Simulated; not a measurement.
**Single-point calculation of AlP**

AlP (F-43m, 2 atoms in the cell), computed with DFT LDA, scalar-relativistic, plane waves, PAW, PAW set soft_1, no spin polarisation.

The structure derives from an entry of the Crystallography Open Database. Figures and captions count atoms from 1; the log counts them from 0 in places.

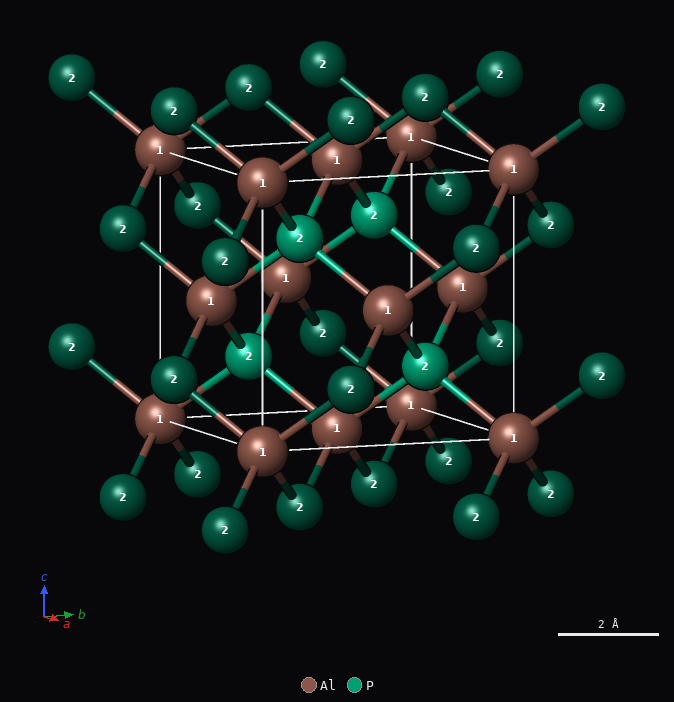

*The input geometry (ball-and-stick view of the cell 4 times as large as that of the calculation, set on its symmetry axes, seen slightly off an axis; neighbours outside the cell are drawn fainter; atoms are numbered from 1 in the order of the input). An atom can appear more than once, as a periodic image.*

Input:
```yaml
crystal:
  lattice:
    - [0.0, 2.7255, 2.7255]
    - [2.7255, 0.0, 2.7255]
    - [2.7255, 2.7255, 0.0]
  atoms:
    - { symbol: Al, position: [0.0, 0.0, 0.0] }
    - { symbol: P, position: [0.75, 0.75, 0.75] }
basis:
  ecutwfc: 420
kpoints:
  mp_grid: { grid: [6, 6, 6] }
hamiltonian:
  xc: lda
  pseudopotentials: { kind: paw, paw: { folder: soft_1 } }
scf:
  occupations: { method: gaussian, width: 0.1 }
output:
  forces: true
  stress: true
  eigenvalues: true
```

Run on 2 threads of Arm Neoverse N1, 98 GiB of memory available, shared host.

Launch command:
```bash
dft run input.yaml --threads 2 --pin off --max-ram 4096MiB --backend cpu --events-out ev --progress --plain --runs-dir out
```

What the program printed:
```
Warning: [file] the record states the generating functional pbe (its physics header spells it `PBE`), which answers neither for hamiltonian.xc's functional nor for the lda family's — results may be inconsistent (PPs are generated against a specific XC)
Warning: [file] the record states the generating functional pbe (its physics header spells it `PBE`), which answers neither for hamiltonian.xc's functional nor for the lda family's — results may be inconsistent (PPs are generated against a specific XC)
Engine: dft, aarch64-unknown-linux-gnu
Pseudopotentials: kind: paw
Pseudopotential: Al, paw, valence charge 3, recommended cutoff 420 eV (normal), [file]
Pseudopotential: P, paw, valence charge 5, recommended cutoff 420 eV (normal), [file]
Functional definition: SPW92
  exchange = slater_x
  correlation = pw_c
Crystal: 2 atoms, lattice volume = 40.492 Å³
Basis set: ecut = 420 eV, 749 PW (Γ)
Bands: 8, of which v1, the nominal top of the filled ones, is band 4 counted from 1 (3 counted from 0)
Symmetry: 24 space group operations
Space group: F-43m (ITA 216), of the structure as read, at distance tolerance 3.4e-5 Å
k-points: 16 of 216 (time reversal used)
Non-local potential: Al, projectors of the file, l = 0: 2, l = 1: 2, l = 2: 1
Non-local potential: P, projectors of the file, l = 0: 2, l = 1: 2, l = 2: 1
PAW form: soft (Blöchl's): semilocal exchange-correlation on the pseudo side does not see the compensation charge
PAW frozen core: Al, regenerated for the run's functional, and the local potential with it (the file was generated under x = pbe(κ = 0.804, μ = 0.2195149727645171), c = pbe(β = 0.06672455060314922))
PAW frozen core: P, regenerated for the run's functional, and the local potential with it (the file was generated under x = pbe(κ = 0.804, μ = 0.2195149727645171), c = pbe(β = 0.06672455060314922))
PAW one-centre angular grid: Al, 110 points (default); XC on 64 Gauss nodes
PAW one-centre angular grid: P, 110 points (default); XC on 64 Gauss nodes
Initial density: superposition of atomic densities (chi_scale 0.1, normalization cell, long waves kept (reshape's long-wave potential 0.00 eV rms))
Initial wavefunctions: pseudopotential atomic-orbital guess
Functional: x = slater, c = lda
SCF iter   1: F=—  HF=-1240.412711 eV  |F-HF|=—  |Δ(HF+E_count)|=         —  Δρ=4.49e-2  dr2=1.07e0  ethr=3.10e-3  ⟨swp⟩=6.1  Hψ=1242  notcnv=0
preconditioner: auto → none  [insulator: Δε(μ)=2.144 eV  Ē_g=10.197 eV  σ=0.100 eV  W_gap=1.00  n_scr=8 (ndim 8)  ℏωp=16.5 eV  f_vac=0.000  D(μ)=0.00/eV (n_scr^D=0)  ε∞_Penn≈3.6]
SCF iter   2: F=—  HF=-1240.062567 eV  |F-HF|=—  |Δ(HF+E_count)|=   3.50e-1  Δρ=1.79e-2  dr2=9.19e-2  ethr=3.10e-3  ⟨swp⟩=3.2  Hψ=407  notcnv=0
SCF iter   3: F=—  HF=-1240.034068 eV  |F-HF|=—  |Δ(HF+E_count)|=   2.85e-2  Δρ=5.95e-3  dr2=1.13e-2  ethr=1.15e-3  ⟨swp⟩=2.1  Hψ=189  notcnv=0
SCF iter   4: F=—  HF=-1240.030616 eV  |F-HF|=—  |Δ(HF+E_count)|=   3.45e-3  Δρ=5.15e-4  dr2=1.09e-4  ethr=1.41e-4  ⟨swp⟩=2.0  Hψ=172  notcnv=0
SCF iter   5: F=—  HF=-1240.030591 eV  |F-HF|=—  |Δ(HF+E_count)|=   2.50e-5  Δρ=4.45e-5  dr2=7.98e-7  ethr=1.36e-6  ⟨swp⟩=2.6  Hψ=196  notcnv=0
SCF iter   6: F=—  HF=-1240.030594 eV  |F-HF|=—  |Δ(HF+E_count)|=   2.24e-6  Δρ=1.45e-5  dr2=6.15e-8  ethr=1.25e-9  ⟨swp⟩=7.8  Hψ=860  notcnv=0
SCF iter   7: F=-1240.030594 eV  HF=-1240.030594 eV  |F-HF|=2.04e-10  |Δ(HF+E_count)|=   1.86e-8  Δρ=1.18e-6  dr2=4.88e-10  ethr=7.69e-10  ⟨swp⟩=3.0  Hψ=476  notcnv=0
SCF 1 converged in 7 iterations: F = -1240.030594 eV  dr2 = 4.88e-10
  greatest PAW one-centre occupation: 0.770 electrons in one spin orbital (limit 2), on the P atom at site 1 (counted from 0), in its partial waves of l = 0
SCF converged after 7 iterations
Free energy (F): -1240.030594 eV
Harris-Foulkes:  -1240.030594 eV  (|F-HF|=2.04e-10)
Internal energy: -1240.030594 eV  (E = F + TS)
E sigma→0 (E₀):  -1240.030594 eV
Fermi energy:    5.622775 eV
--- Per-component energies (eV) ---
  E_band       = 3.477742
  E_kinetic    = 92.318464
  E_local      = -79.670588  (includes V_loc(G=0)·N_el)
  E_nonlocal   = 44.538436
  E_hartree    = 24.825854
  E_xc         = -109.917678
  E_vxc        = -91.160573  (∫ρ·V_xc dr)
  E_paw        = -974.624232  (= ΣΔE_a)
  E_vpaw       = -12.199788  (= ΣTr[D̂ρ^β])
  E_aug_tail   = -0.000004  (compensation charges beyond the density's cutoff)
  E_ewald      = -237.673915
  E_core_change = 0.173068  (= ΣΔE_core)
  E_smearing   = -0.000000  (= −TS)
  E_closure    = -0.000000  (closes the sum)
  Σ components = -1240.030594   (vs F -1240.030594, Δ=0.00e0)
--- Forces (eV/Å), atoms counted from 1 ---
  atom   1  Al    -0.00000000    -0.00000000    -0.00000000
  atom   2  P      0.00000000     0.00000000     0.00000000
  max |Σ_I F_I| component: 5.55e-17 eV/Å
--- Stress (GPa, compression-positive) ---
       -0.794914      -0.000000      -0.000000
        0.000000      -0.794914       0.000000
       -0.000000       0.000000      -0.794914
  P = ⅓ Tr σ = -0.7949 GPa (-7.949 kbar)
--- Band table (eV; the first three rows and the last of 16) ---
  k-point 0: bands = ["-6.6293", "4.9066", "4.9066", "4.9066", "8.0498", "9.3844", "9.3844", "9.3844"]
  k-point 1: bands = ["-6.3232", "3.0012", "4.6612", "4.6612", "8.4043", "9.8194", "9.8194", "10.4533"]
  k-point 2: bands = ["-5.5232", "0.5136", "4.2876", "4.2876", "7.8245", "9.8653", "9.8653", "12.6863"]
  k-point 15: bands = ["-4.2108", "-0.1915", "1.9493", "2.1931", "8.1056", "9.1045", "12.4469", "12.8012"]
```

Summary:

- outcome: converged
- space group (tolerance 0.01 Å): F-43m (216)
- electrons treated: 8
- free energy: −1240.0306 eV
- Fermi energy: 5.623 eV
- gap on the k-point mesh: 1.43 eV
- pressure: −0.79 GPa
- largest force (length of the vector): under 0.001 eV/Å
- wall time: 0.96 s (CPU time 1.5 s)
- peak memory: 0.24 GiB

Notes:

Warnings of the run: the PAW datasets were made with another functional.
